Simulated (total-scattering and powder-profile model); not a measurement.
# Small-angle scattering by a nanoparticle of CdAg₄Ge₂S₇

A sphere 2.4 nm across, with 321 atoms, was cut from crystalline CdAg₄Ge₂S₇, and its scattering of X-rays was summed over all pairs of atoms. It lies in vacuum.

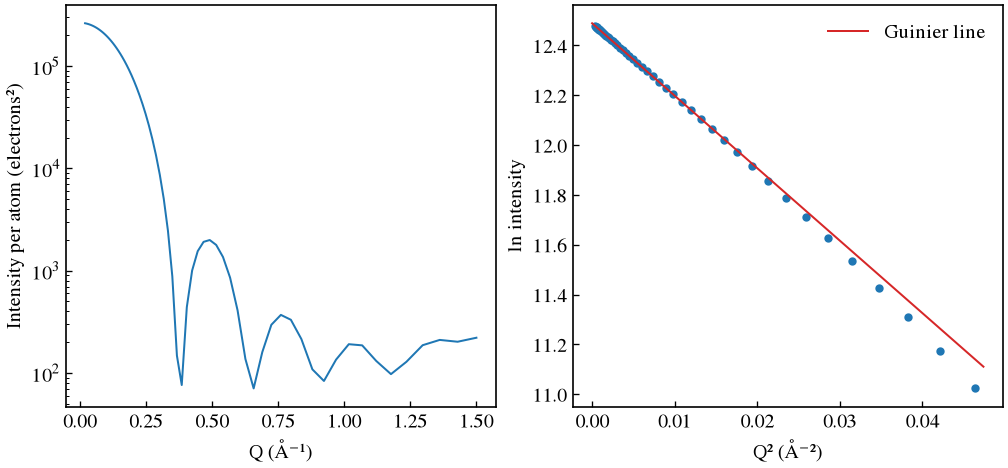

At small Q the intensity follows exp(−Q²R_g²/3). The slope of ln I against Q² is −29.1 Å², so R_g = √(3 × 29.1) = 9.3 Å; the atoms' positions give 9.2 Å. For a smooth sphere R_g = √(3/5) R, 9.3 Å for the radius of 12 Å. The first minimum, at 0.38 Å⁻¹, tells the size too: a sphere has it where QR = 4.49, so R = 11.8 Å.

Values given without a source come from calculations.
